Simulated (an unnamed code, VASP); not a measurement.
# Cross-check of BaTe between VASP and the unnamed code, part 2 of 2

Aim: how closely do two programs agree when they are given the same cell, functional and k mesh?

VASP 6.6.1 and the unnamed code.

So far: Set-up; VASP: band structure, PBE0.

The database entry behind the starting cell differs from later determinations by our own check (about 0.2 % short), so it need not match the best structure at ambient conditions.

## 3. The unnamed code: band structure, PBE0

Level of this step: the unnamed code beside VASP: Kohn-Sham DFT, plane waves, PBE0 (unnamed code).

The unnamed code runs on its default PAW (the set named soft_2) files.

The same cell, functional, mesh and smearing now go to the unnamed code, which takes its cutoff from its data sets.

Contents of input.yaml:

```yaml
crystal:
  lattice:
    - [0.0, 3.493, 3.493]
    - [3.493, 0.0, 3.493]
    - [3.493, 3.493, 0.0]
  atoms:
    - { symbol: Ba, position: [0.0, 0.0, 0.0] }
    - { symbol: Te, position: [0.5, 0.5, 0.5] }
hamiltonian:
  xc: pbe0
  pseudopotentials: { kind: paw }
kpoints:
  mp_grid: { grid: [4, 4, 4] }
  band_path:
    path:
      - [0.0, 0.0, 0.0]
      - [0.5, 0.0, 0.5]
      - [0.5, 0.22222, 0.72222]
      - [0.40278, 0.34722, 0.75]
      - [0.125, 0.125, 0.25]
      - [0.27778, 0.27778, 0.27778]
      - [0.55556, 0.38889, 0.55556]
      - [0.58333, 0.25, 0.66667]
      - [0.5, 0.30556, 0.69444]
      - [0.48611, 0.48611, 0.52778]
      - [0.625, 0.25, 0.625]
      - [0.5, 0.0, 0.5]
    npoints: 1
scf:
  occupations: { method: gaussian, width: 0.03 }
  n_extra_bands: 7
output:
  forces: true
  stress: true
  eigenvalues: true
```

Launch:

```console
dft run input.yaml --threads 4 --pin off --max-ram 9216MiB --backend cpu --events-out ev --progress --plain --runs-dir out
```

Numbers of over 12 decimals in the logs are rounded to 6 here.

The program printed:

```text
Warning: output.stress: scf.convergence.dr2_threshold = 1e-7 eV (the SCF's general default) is looser than the 2e-10 eV advised for a printed stress (1e-10 eV for each atom of the cell: 2). What an SCF threshold leaves in a stress goes as its square root, and in the free energy as the threshold itself, and one threshold admits the most on a small cell: [figures from the program's tests cut] Set scf.convergence.dr2_threshold to 2e-10 eV or tighter. The threshold is an SCF's pass mark: one that does not reach it within its budget of iterations ends unconverged, or closes short of it on a stop that the run arms, and scf.convergence.dr2_threshold's page says what that costs each kind of run
Warning: output.stress: scf.exx.energy_threshold = 1e-6 eV is looser than the 2e-8 eV advised for a stress under a hybrid functional (1e-8 eV for each atom of the cell: 2). Every SCF of the exchange loop can meet its threshold on dr2 while the loop round them stops early: no threshold on dr2 bounds what that leaves in the stress. Set scf.exx.energy_threshold to 2e-8 eV or tighter. The threshold is the loop's pass mark: a loop that does not reach it within its budget of cycles ends unconverged, and scf.exx.energy_threshold's page has the law
scf.n_extra_bands = 7 over 13 filled bands (N_el = 26.0): the run solves 20 bands
Engine: dft, x86_64-unknown-linux-gnu
Pseudopotentials: kind: paw
Pseudopotential: Ba, paw, valence charge 10, recommended cutoff 420 eV (normal), Ba.paw
Pseudopotential: Te, paw, valence charge 16, recommended cutoff 420 eV (normal), Te.paw
Functional definition: PBE0
  parameter a = 0.25
  parameter kappa = 0.804
  parameter beta = 0.066725
  exchange = (1 - a)*pbe_x(kappa = kappa, mu = beta*pi^2/3) + a*exact_x
  correlation = pbe_c(beta = beta)
Crystal: 2 atoms, lattice volume = 85.237 Å³
Basis set: ecut = 420 eV, 1687 PW (Γ), exchange–correlation on 72×72×72 points (8 copies of the dense FFT grid, shifted against one another)
Bands: 20, of which v1, the nominal top of the filled ones, is band 13 counted from 1 (12 counted from 0)
Symmetry: 48 space group operations
Space group: Fm-3m (ITA 225), of the structure as read, at distance tolerance 4.4e-5 Å
k-points: 8 of 64
Non-local potential: Ba, projectors of the file, l = 0: 3, l = 1: 2, l = 2: 2, l = 3: 2
Non-local potential: Te, projectors of the file, l = 0: 2, l = 1: 2, l = 2: 2, l = 3: 2
PAW form: soft (Blöchl's): semilocal exchange-correlation on the pseudo side does not see the compensation charge
PAW frozen core: Ba, regenerated for the run's functional, and the local potential with it (the file was generated under x = pbe(κ = 0.804, μ = 0.219515), c = pbe(β = 0.066725))
PAW frozen core: Te, regenerated for the run's functional, and the local potential with it (the file was generated under x = pbe(κ = 0.804, μ = 0.219515), c = pbe(β = 0.066725))
PAW one-centre angular grid: Ba, 194 points (default); XC on 64 Gauss nodes
PAW one-centre angular grid: Te, 590 points (default); XC on 64 Gauss nodes
Initial density: superposition of atomic densities (neutral atoms: chi_scale 0, normalization atom), corrected by the library's trained network
Initial wavefunctions: pseudopotential atomic-orbital guess
Functional: x = pbe(κ = 0.804, μ = 0.219515), c = pbe(β = 0.066725), warm-up for x = 0.75 pbe(κ = 0.804, μ = 0.219515) + 0.25 exact, c = pbe(β = 0.066725)
SCF iter   1: F=—  HF=-12933.120456 eV  |F-HF|=—  |Δ(HF+E_count)|=         —  Δρ=7.28e-4  dr2=1.07e-3  ethr=1.77e-3  ⟨swp⟩=15.4  Hψ=987  notcnv=1
preconditioner: auto → none  [insulator: Δε(μ)=1.561 eV  Ē_g=12.178 eV  σ=0.030 eV  W_gap=1.00  n_scr=14 (ndim 8)  ℏωp=15.0 eV  f_vac=0.011  D(μ)=0.00/eV (n_scr^D=0)]
iter 2 solved again at ethr=1.89e-7 eV; its pass at ethr=4.10e-6 eV (dr2=4.92e-5 eV) is discarded
SCF iter   2: F=-12933.121142 eV  HF=-12933.121133 eV  |F-HF|=9.55e-6  |Δ(HF+E_count)|=   6.77e-4  Δρ=2.63e-4  dr2=5.20e-5  ethr=1.89e-7  ⟨swp⟩=3.5  Hψ=868  notcnv=0  defer=1
SCF 1 stopped early in 2 iterations: F = -12933.121142 eV  dr2 = 5.20e-5
  greatest PAW one-centre occupation: 0.998 electrons in one spin orbital (limit 2), on the Te atom at site 1 (counted from 0), in its partial waves of l = 2
Initial density: handed on by an earlier stage of this run
Initial wavefunctions: those handed on with the density
Functional: x = 0.75 pbe(κ = 0.804, μ = 0.219515) + 0.25 exact, c = pbe(β = 0.066725)
Frozen-core exchange: fock
SCF iter   1: F=—  HF=-12940.857919 eV  |F-HF|=—  |Δ(HF+E_count)|=         —  Δρ=2.38e-3  dr2=1.01e-2  ethr=2.00e-6  ⟨swp⟩=11.6  Hψ=909  notcnv=0
preconditioner: auto → none  [insulator: Δε(μ)=2.955 eV  Ē_g=14.466 eV  σ=0.030 eV  W_gap=1.00  n_scr=14 (ndim 8)  ℏωp=15.0 eV  f_vac=0.011  D(μ)=0.00/eV (n_scr^D=0)]
SCF iter   2: F=—  HF=-12940.853946 eV  |F-HF|=—  |Δ(HF+E_count)|=   3.97e-3  Δρ=9.42e-4  dr2=1.20e-3  ethr=2.00e-6  ⟨swp⟩=5.0  Hψ=561  notcnv=0
SCF iter   3: F=—  HF=-12940.859387 eV  |F-HF|=—  |Δ(HF+E_count)|=   5.44e-3  Δρ=6.79e-4  dr2=3.54e-4  ethr=1.87e-6  ⟨swp⟩=5.0  Hψ=515  notcnv=0  defer=2
SCF iter   4: F=—  HF=-12940.859336 eV  |F-HF|=—  |Δ(HF+E_count)|=   5.07e-5  Δρ=2.77e-4  dr2=6.11e-5  ethr=1.25e-6  ⟨swp⟩=3.0  Hψ=289  notcnv=0  defer=2
SCF iter   5: F=—  HF=-12940.859469 eV  |F-HF|=—  |Δ(HF+E_count)|=   1.33e-4  Δρ=5.81e-5  dr2=6.33e-6  ethr=1.52e-7  ⟨swp⟩=4.5  Hψ=385  notcnv=0  defer=2
SCF iter   6: F=-12940.859469 eV  HF=-12940.859469 eV  |F-HF|=6.33e-8  |Δ(HF+E_count)|=   5.40e-7  Δρ=8.37e-6  dr2=2.42e-6  ethr=1.53e-8  ⟨swp⟩=3.9  Hψ=357  notcnv=0  defer=2
SCF 2 stopped early in 6 iterations: F = -12940.859469 eV  dr2 = 2.42e-6
hybrid outer 1: dexx = +6.296e-3 eV, tail = 4.94e-5 eV
Frozen-core exchange: fock
SCF iter   1: F=—  HF=-12940.859536 eV  |F-HF|=—  |Δ(HF+E_count)|=         —  Δρ=2.16e-5  dr2=8.79e-7  ethr=9.49e-7  ⟨swp⟩=6.9  Hψ=412  notcnv=0
preconditioner: auto → none  [insulator: Δε(μ)=2.931 eV  Ē_g=14.472 eV  σ=0.030 eV  W_gap=1.00  n_scr=14 (ndim 8)  ℏωp=15.0 eV  f_vac=0.013  D(μ)=0.00/eV (n_scr^D=0)]
SCF iter   2: F=—  HF=-12940.859536 eV  |F-HF|=—  |Δ(HF+E_count)|=   1.02e-7  Δρ=8.04e-6  dr2=5.70e-8  ethr=3.14e-9  ⟨swp⟩=4.1  Hψ=409  notcnv=0
SCF iter   3: F=—  HF=-12940.859536 eV  |F-HF|=—  |Δ(HF+E_count)|=   1.76e-7  Δρ=4.89e-6  dr2=2.90e-8  ethr=9.49e-11  ⟨swp⟩=5.2  Hψ=550  notcnv=0  defer=2
SCF iter   4: F=-12940.859536 eV  HF=-12940.859536 eV  |F-HF|=2.46e-10  |Δ(HF+E_count)|=   6.65e-9  Δρ=1.87e-6  dr2=1.51e-9  ethr=9.49e-11  ⟨swp⟩=3.1  Hψ=300  notcnv=0
SCF 3 converged in 4 iterations: F = -12940.859536 eV  dr2 = 1.51e-9
  Residual-converged pass: ⟨swp⟩=4.0  Hψ=386  notcnv=0  max |occ|·‖R‖ = 2.4e-6 eV (tolerance 2.4e-6 eV)  dr2=1.46e-9  dr2_onsite=1.44e-10  max |Δocc| = 0.0e0
hybrid outer 2: dexx = +2.459e-7 eV, tail = 9.11e-9 eV, Δε = 1.55e-3 eV (about 5.02e-5 eV left of the loop's levels)
NSCF: frozen V_eff on 12 k-points
hybrid SCF converged: 2 outer / 10 inner (+2 warm-up), last move |dexx| = 2.46e-7 eV, tail = 9.11e-9 eV
Stability not checked: this state was not tested for a lower state beside it, because the functional holds exact exchange (a hybrid, or Hartree-Fock), whose exchange loop this test does not read (fock_operator; see scf.lower_state_search)
Free energy (F): -12940.859537 eV
Frozen-core exchange: fock
Harris-Foulkes:  -12940.859537 eV  (|F-HF|=2.46e-10)
Internal energy: -12940.859537 eV  (E = F + TS)
E sigma→0 (E₀):  -12940.859537 eV
Fermi energy:    7.092788 eV
--- Per-component energies (eV) ---
  E_band       = -388.445512
  E_kinetic    = 349.531098
  E_local      = -1840.346068  (includes V_loc(G=0)·N_el)
  E_nonlocal   = -254.372058
  E_hartree    = 1036.193808
  E_xc         = -226.411581
  E_vxc        = -186.746065  (∫ρ·V_xc dr)
  E_exx        = -74.948702  (= α·E_x^exact, valence–valence)
  E_paw        = -9888.628728  (= ΣΔE_a)
  E_vpaw       = -379.002221  (= ΣTr[D̂ρ^β])
  E_aug_tail   = -0.000179  (compensation charges beyond the density's cutoff)
  E_ewald      = -2041.556240
  E_core_change = -0.320884  (= ΣΔE_core)
  E_smearing   = -0.000000  (= −TS)
  E_closure    = -0.000003  (closes the sum)
  Σ components = -12940.859537   (vs F -12940.859537, Δ=0.00e0)
--- Forces (eV/Å), atoms counted from 1 ---
  atom   1  Ba    -0.00000000     0.00000000     0.00000000
  atom   2  Te     0.00000000     0.00000000    -0.00000000
  max |Σ_I F_I| component: 8.68e-30 eV/Å
--- Stress (GPa, compression-positive) ---
        0.825527       0.000000      -0.000000
        0.000000       0.825527      -0.000000
        0.000000      -0.000000       0.825527
  P = ⅓ Tr σ = 0.8255 GPa (8.255 kbar)
--- Band table (eV; the first three rows and the last of 8) ---
  k-point 0: bands = [... 9 lower, -4.8344, 5.6275, 5.6275, 5.6275, 10.0739, 10.1393, 10.1393, 10.1393, ... 3 higher]
  k-point 1: bands = [... 9 lower, -4.3627, 4.1738, 4.9373, 4.9373, 10.2492, 10.9048, 10.9048, 12.0931, ... 3 higher]
  k-point 2: bands = [... 9 lower, -3.9258, 3.1770, 4.4334, 4.4334, 11.1877, 12.1610, 12.3548, 12.3548, ... 3 higher]
  k-point 7: bands = [... 9 lower, -4.3267, 4.2487, 4.6017, 4.6017, 10.6854, 10.6854, 12.1289, 12.5689, ... 3 higher]
```

Run time: 61 s. Hardware: 4 threads of Intel Xeon Platinum 8375C at 2.90GHz (Ice Lake), shared host; peak memory 1.1 GiB.

## 4. Side by side

Known differences besides the PAW data sets themselves: exact exchange at q = 0 is treated differently, which shows on coarse meshes; VASP keeps PBE cores, the unnamed code makes them for the functional; the data sets hold 26 valence electrons in the unnamed code (default PAW (the set named soft_2) files) and 16 in VASP; the cutoff is 420 eV in the unnamed code and 350 eV in VASP; VASP takes a coarser grid for exact exchange (PRECFOCK = Fast). Total energies have different zeros and are not compared.

Compared:

```
                     quantity  unnamed  VASP  difference
gap over the path points (eV)   2.931  2.878      +0.053
```

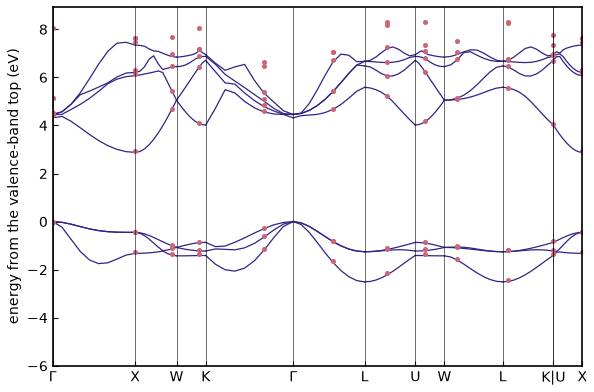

Bands from VASP (lines) and levels from the unnamed code (dots). Dots without a line are higher empty bands that the VASP plot leaves out.

Levels at points of the path, from each program's valence-band top (eV; 3 filled, then empty):

```
k (reciprocal lattice)                           unnamed                              VASP
     0.000 0.000 0.000     0.00 0.00 0.00 4.45 4.51 4.51     0.00 0.00 0.00 4.32 4.46 4.46
     0.500 0.000 0.500  -1.27 -0.42 -0.42 2.93 6.14 6.30  -1.32 -0.45 -0.45 2.88 6.07 6.21
     0.500 0.222 0.722  -1.35 -1.08 -0.96 4.69 5.43 6.48  -1.40 -1.14 -1.00 4.68 5.43 6.43
     0.403 0.347 0.750  -1.36 -1.16 -0.83 4.11 6.43 6.89  -1.41 -1.22 -0.88 4.08 6.43 6.84
     0.125 0.125 0.250  -1.15 -0.61 -0.27 4.58 4.83 5.10  -1.19 -0.65 -0.29 4.56 4.79 5.01
     0.278 0.278 0.278  -1.65 -0.79 -0.79 4.69 5.44 5.44  -1.69 -0.83 -0.83 4.67 5.41 5.41
     0.556 0.389 0.556  -2.16 -1.14 -1.10 5.22 6.07 6.65  -2.22 -1.20 -1.16 5.21 6.06 6.62
     0.583 0.250 0.667  -1.37 -1.16 -0.85 4.18 6.23 6.83  -1.42 -1.21 -0.90 4.15 6.24 6.78
     0.500 0.306 0.694  -1.55 -1.04 -1.01 5.09 5.15 6.78  -1.60 -1.09 -1.06 5.08 5.14 6.74
     0.486 0.486 0.528  -2.43 -1.19 -1.19 5.54 6.48 6.72  -2.49 -1.25 -1.25 5.56 6.43 6.66
```

Among the levels compared (up to four filled and three empty ones at each point), filled levels agree within 60 meV and empty ones within 130 meV.

## 5. Results

- difference in gap over the path points (band structure, PBE0): 0.053 eV

What this shows: The difference in gap over the path points is 0.053 eV (band structure, PBE0), within the 0.08 eV picked in this series as the mark of a large difference. How closely two codes agree says nothing of how well the functional describes the real material.

[Lines on the potential files, build, host, timing and source positions are cut from VASP's logs without a mark.]

[Logs are printed without paths, hosts, clocks, repeated set-up lines and the standing remarks that a program may print on its own settings, such as how far it seeks lower states.]

[Hosts, paths, dates, database ids (printed as entryN), source tags and the programs' standing remarks are cut or masked in the printed files.]
